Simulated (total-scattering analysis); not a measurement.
# Amorphous ZnSe: neutron diffraction with two isotopes of Se

600 atoms of amorphous ZnSe at 300 K were simulated by classical molecular dynamics, Stillinger-Weber II-VI potential (Zhou et al., Phys. Rev. B 88, 085309 (2013)). The density is 4.91 g/cm³. All curves are averages over 8.4 ps. How it was made: 600 atoms placed at random at 5.1 g/cm³, melted at 2600 K for 8 ps, cooled at 50 K/ps. So fast a quench leaves no time for crystals. F(Q) was worked out twice from the same atoms, with all Se as ⁷⁶Se and as ⁸²Se.

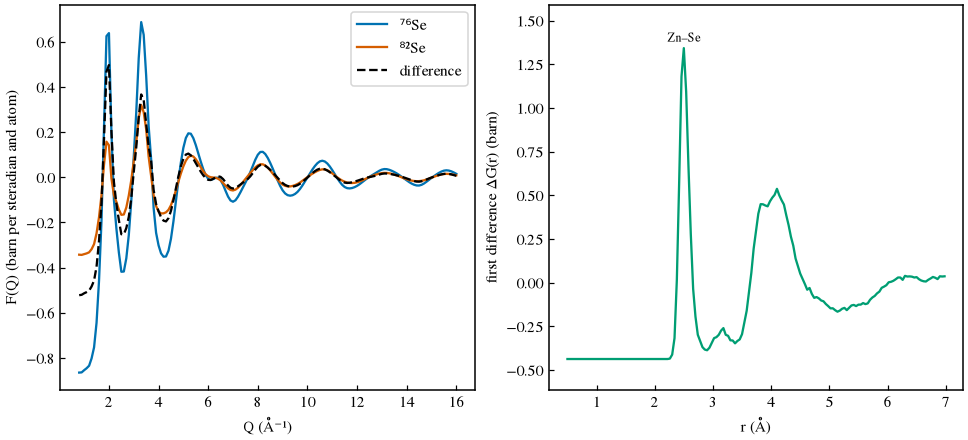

⁷⁶Se scatters neutrons with a length of 12.20 fm, ⁸²Se with 6.34 fm. All other atoms scatter as before, so in the difference of the two F(Q) every pair without Se cancels. What is left weighs Se–Se with 62 % and Zn–Se with 38 %. The right panel shows the same difference by distance, taken straight from the pair functions: a peak at 2.50 Å for Zn–Se.

Measured cost: 2 min on 1 thread of AMD EPYC 7R43 (Zen 3), shared host (LAMMPS, dynamics of 91766 steps in all, ZnSe, 600 atoms).
